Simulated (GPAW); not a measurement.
The O K edge of atom 7 in Hg2MoO4 (C2/c), with 1 Mo at 1.74 Å (terminal, site symmetry 1), was computed in 2 ways: full core hole (charged cell) and half core hole. Program and functional: GPAW, LDA, without spin-orbit coupling, Gaussian full width 0.9 eV up to 4 eV, rising linearly to 3.5 eV at 25 eV; cells of 14 atoms.

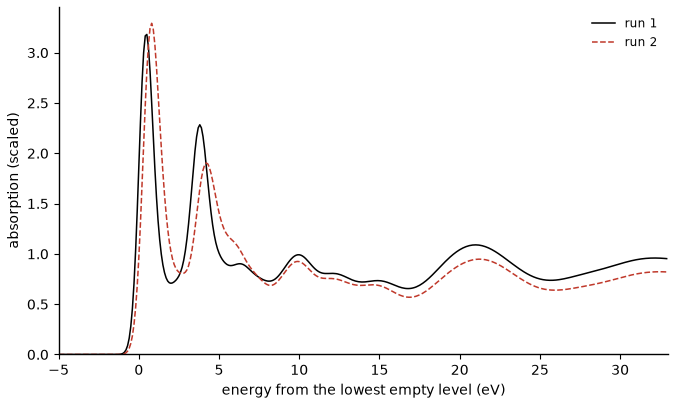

Each run is counted from its own lowest empty level or Fermi level and scaled to a mean of 1 over its first 20 eV.

Q: Which run is which?

Run 1: full core hole (charged cell) (area from −2 to 6 eV 9.3, main maxima 0.5 eV (3.18), 3.8 eV (2.28), 10.0 eV (0.99) and 21.0 eV (1.09)). Run 2: half core hole (area from −2 to 6 eV 9.8, main maxima 0.8 eV (3.29), 4.2 eV (1.90), 9.9 eV (0.92) and 21.2 eV (0.95)). 

Measured cost of the runs behind these results (GPAW, LDA, Hg2MoO4, 14 atoms, cutoff 500 eV), all on 4 MPI ranks of Intel Xeon Platinum 8488C (Sapphire Rapids), shared host:

| run | k-mesh | spectrum's k-mesh | empty bands | core hole | wall time |
| --- | --- | --- | --- | --- | --- |
| SCF | 2×2×3 | – | – | – | 39 s |
| core-level spectrum | 3×2×2 | 4×3×3 | 150 | FCH | 2.2 min |
| core-level spectrum | 3×2×2 | 4×3×3 | 150 | HCH | 2.2 min |

[Hosts, paths, dates, database ids (printed as entryN), source tags and the programs' standing remarks are cut or masked in the printed files.]

[Lists of maxima count a maximum above −3 eV only where it reaches 4 % of the highest in the window and stands out from its surroundings by 2 % of it (1.5 % where it reaches 55 %); shoulders and weaker maxima are passed over, and of the rest the first, up to two pre-edge ones and the few strongest are named.]
